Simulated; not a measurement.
# CuI: the best doping with holes

Marshite (CuI) (space group F4̄3m, No. 216), with a = 6.063 Å, at 300 K. Bands from the unnamed code (r²SCAN and spin–orbit coupling, 14 × 14 × 14 k-points) were interpolated to a fine mesh. The Boltzmann equation is solved for rigid bands with a constant relaxation time τ. The cell is the measured one.

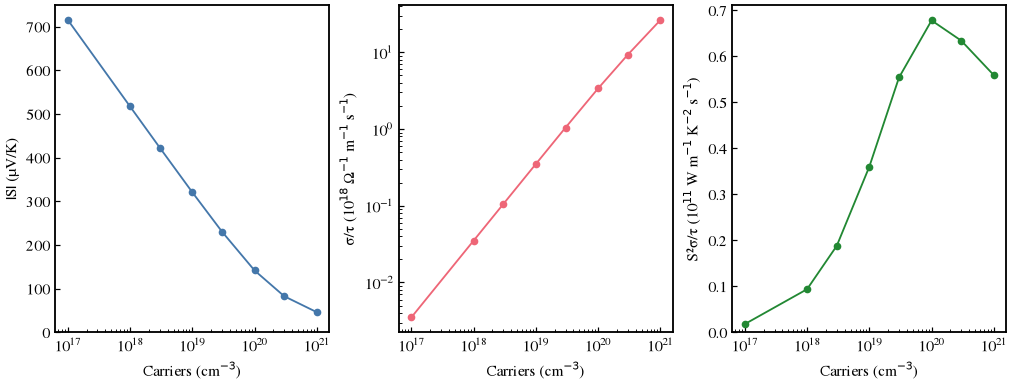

|S| falls with doping while the conductivity rises, so their combination S²σ has a best doping. Of the dopings shown, 10²⁰ cm⁻³ gives the largest S²σ/τ, 6.78 × 10¹⁰ W m⁻¹ K⁻² s⁻¹, with |S| = 142 µV/K. To turn this into a power factor one needs τ, which these bands don't give: with τ = 10 fs it would be 6.8 µW cm⁻¹ K⁻². Dopants may not dissolve in such amounts.

Unless a measurement is named, the values are calculated.

Wall times in the study that this comes from, which may hold more runs than are used here (unnamed code, r2SCAN, spin-orbit, CuI, 2 atoms, k-mesh 8×8×8, cutoff 500 eV), all on 4 threads of Arm Neoverse V2, shared host:

| run | dense mesh | wall time |
| --- | --- | --- |
| SCF | – | 11 s |
| SCF, dense-mesh levels and bands, from a saved state | 14×14×14 | 38 s |
| SCF and states at listed k-points, from a saved state | – | 42 s |
